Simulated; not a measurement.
# K2LiAlF6 (Fm-3m):V_F, thermodynamic levels from a 40-atom cell, part 2 of 2

Wanted: the transition levels of a vacancy in K2LiAlF6 (Fm-3m), from a cell of 40 host atoms with 1 F taken out.

Place-levels on PBEsol runs: charge-transition levels and formation energies with image-charge correction and potential alignment at the atomic sites; PAW set soft_1.

So far. Step 6 (Levels against the band edges, PBEsol, cutoff 380): Under PBEsol the gap is 7.69 eV, (+1/0) 5.56, (0/−1) 6.52 eV; the stage before (PBEsol) gave a gap of 7.68 eV and levels within 0.02 eV of these. Step 7 (place-levels, PBEsol, cutoff 460): Under PBEsol the gap is 7.69 eV, (+1/0) 5.55, (0/−1) 6.52 eV; the stage before (PBEsol) gave a gap of 7.69 eV and levels within 0.00 eV of these.

## Step 8: Placing the levels, PBEsol, cutoff 520

Contents of qm1.s4/input.yaml:

```yaml
crystal:
  checkpoint: "../qm1.relax.run"
  host: checkpoint
total_charge: -1
basis:
  ecutwfc: 520
  xc_grid: 2
hamiltonian:
  xc: pbesol
  pseudopotentials: { kind: paw, paw: { folder: soft_1 }, xc_functional: pbe }
kpoints:
  mp_grid: { grid: [1, 1, 1], shift: [0.25, 0.25, 0.25] }
scf:
  occupations: { method: fixed }
  max_iter: 100
output:
  forces: true
  eigenvalues: true
  charged_corrections:
    epsilon: 2.12
    static_epsilon: 7.86
    defect_position: [0.5, 0.23308, 0.5]
checkpoint:
  write: "../qm1.s4.run"
  compress: false
  write_wavefunctions: false
  write_every: 100000
```

Run time: 8.8 s. Hardware: 8 threads of Arm Neoverse N1, shared host; peak memory 0.94 GiB; 53 s of CPU time.

Contents of levels.s4.yaml:

```yaml
host:
  run: host.s4.run
  levels_from: { run: edges.s4.run }
states: [qm1.s4.run, q0_M1.s4.run, qp1.s4.run]
geometry_from:
  qm1.s4.run: qm1.relax.run
  q0_M1.s4.run: q0_M1.relax.run
  qp1.s4.run: qp1.relax.run
  host.s4.run: host.relax.run
```

Started as:

```
> dft place-levels levels.s4.yaml -- --threads 8 --pin off --max-ram 15073MiB
```

Numbers of over 12 decimals in the logs are rounded to 6 here.

The program printed:

```text
(+1/0) 5.553 eV above the valence edge, 2.137 eV under the conduction edge
(0/-1) 6.516 eV above the valence edge, 1.174 eV under the conduction edge
[...]
[... the lines on each state left out ...]
```

It took 0.36 s on 8 threads.

Under PBEsol the gap is 7.69 eV, (+1/0) 5.55, (0/−1) 6.52 eV; the stage before (PBEsol) gave a gap of 7.69 eV and levels within 0.00 eV of these.

## Step 9: place-levels, PBEsol, cutoff 800

qm1.s5/input.yaml, as its differences from qm1.s4/input.yaml of step 8:

```diff
@@ -5,3 +5,3 @@
 basis:
-  ecutwfc: 520
+  ecutwfc: 800
   xc_grid: 2
@@ -23,3 +23,3 @@
 checkpoint:
-  write: "../qm1.s4.run"
+  write: "../qm1.s5.run"
   compress: false
```

It took 19 s on 8 threads; peak memory 1.5 GiB; 100 s of CPU time.

Contents of levels.s5.yaml:

```yaml
host:
  run: host.s5.run
  levels_from: { run: edges.s5.run }
states: [qm1.s5.run, q0_M1.s5.run, qp1.s5.run]
geometry_from:
  qm1.s5.run: qm1.relax.run
  q0_M1.s5.run: q0_M1.relax.run
  qp1.s5.run: qp1.relax.run
  host.s5.run: host.relax.run
```

Started as:

```
> dft place-levels levels.s5.yaml -- --threads 8 --pin off --max-ram 15073MiB
```

The program printed:

```text
(+1/0) 5.552 eV above the valence edge, 2.137 eV under the conduction edge
(0/-1) 6.517 eV above the valence edge, 1.172 eV under the conduction edge
[...]
[... the lines on each state left out ...]
```

Elapsed: 0.29 s, on 8 threads.

Under PBEsol the gap is 7.69 eV, (+1/0) 5.55, (0/−1) 6.52 eV; the stage before (PBEsol) gave a gap of 7.69 eV and levels within 0.00 eV of these.

## Step 10: The ladder

Levels between neighbouring charges, in eV above each run's own valence top:

|  | gap (eV) | (+1/0) | (0/−1) | CPU time a state at this stage (restarts are quicker than cold starts) |
| --- | --- | --- | --- | --- |
| PBEsol, (¼, ¼, ¼) | 7.69 | 5.55 | 6.52 | 34 s |
| cutoff 200 eV | 7.22 | 5.18 | 5.88 | 26 s |
| cutoff 300 eV | 7.68 | 5.56 | 6.54 | 41 s |
| cutoff 380 eV | 7.69 | 5.56 | 6.52 | 52 s |
| cutoff 460 eV | 7.69 | 5.55 | 6.52 | 65 s |
| cutoff 520 eV | 7.69 | 5.55 | 6.52 | 77 s |
| cutoff 800 eV | 7.69 | 5.55 | 6.52 | 2.3 min |

Cost of the single points in the series (mean over the states), on Arm Neoverse N1, shared host:

| setting | threads | wall time | peak memory (GiB) | SCF cycles | plane waves |
| --- | --- | --- | --- | --- | --- |
| cutoff 200 eV | 8 | 4.7 s | 0.56 | 11 | 3071 |
| cutoff 300 eV | 8 | 7.7 s | 0.80 | 12 | 5695 |
| cutoff 380 eV | 8 | 8.7 s | 1.0 | 12 | 8217 |
| cutoff 460 eV | 8 | 10 s | 1.3 | 12 | 10827 |
| cutoff 520 eV | 8 | 13 s | 1.5 | 12 | 13037 |
| cutoff 800 eV | 8 | 21 s | 2.4 | 11 | 24837 |

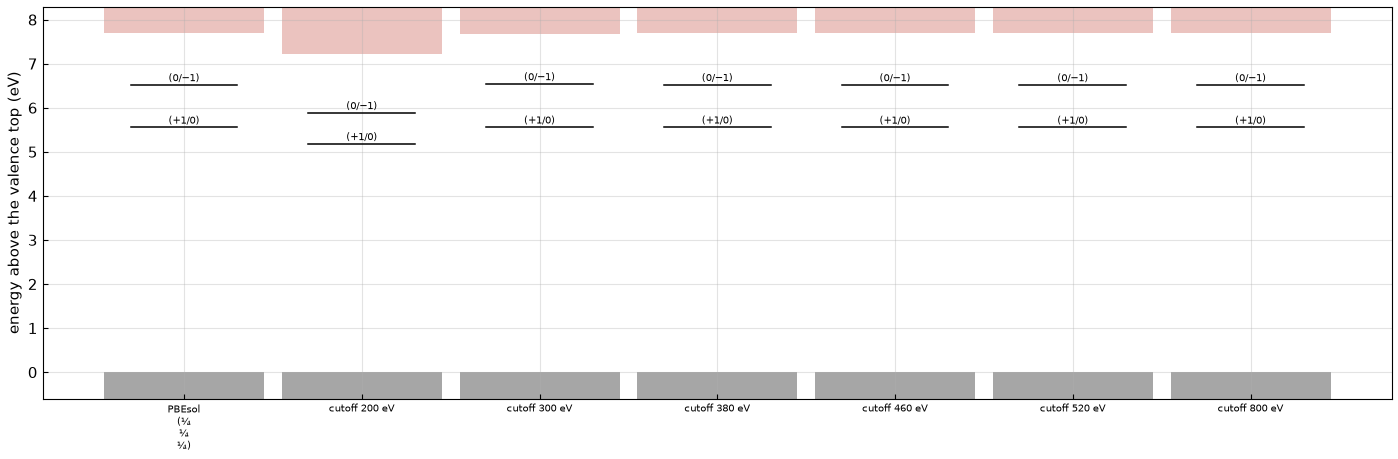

Levels between stable charges at each rung, each against its own band edges (shaded).

## Step 11: Results

```yaml
gap_of_the_host: 7.69 eV (PBEsol)
level_plus_1_over_0: 5.55 eV above the valence top
level_0_minus_1: 6.52 eV above the valence top
lowest_of_the_charges_placed_just_above_the_valence_top_0p02_ev: +1
lowest_of_the_charges_placed_just_below_the_conduction_bottom_0p02_ev: −1
lowest_formation_energy_at_mid_gap_of_the_charges_run_elemental_references: 5.01 eV
```

What this shows: Of the charges placed (−1, 0 and +1), the lowest changes at 5.55 eV (+1/0) and 6.52 eV (0/−1) above the valence top, in a gap of 7.69 eV. Charges above +1 and below −1 were not placed, so these runs say nothing of levels that involve them. States placed: +1 at 0 μB; 0 at 1 μB; −1 at 0 μB. Other spin states or structures, where not listed, weren't placed. Against the last setting (cutoff 800 eV) the levels differ by up to 0.63 eV at cutoff 200 eV, 0.02 eV at cutoff 300 eV, 0.00 eV at cutoff 380 eV, 0.00 eV at cutoff 460 eV, 0.00 eV at cutoff 520 eV; coarse members of the series are not the defect's levels. The program doubts the alignment of potentials for at least one state, a sign that the cell is small. Limits: one k-point off the zone centre stands for the whole zone; the images are only 7.8 Å apart; PBEsol makes the gap too small and tends to spread out bound carriers; where a gas molecule sets a chemical potential or the host's formation energy, its binding is uncorrected.

[Logs are printed without paths, hosts, clocks, repeated set-up lines and the standing remarks that a program may print on its own settings, such as how far it seeks lower states.]

[Hosts, paths, dates, database ids (printed as entryN), source tags and the programs' standing remarks are cut or masked in the printed files.]

[Where a table of states has a column of steps, it counts the stored structures, which are thinned; the runs took as many ionic steps or more.]

[A defect's name tells the site on which it was built; relaxed atoms can leave that site.]

[For some hosts the program warned that the k-mesh of the response run may be too coarse for force constants and the static dielectric constant; such warnings are not shown here.]
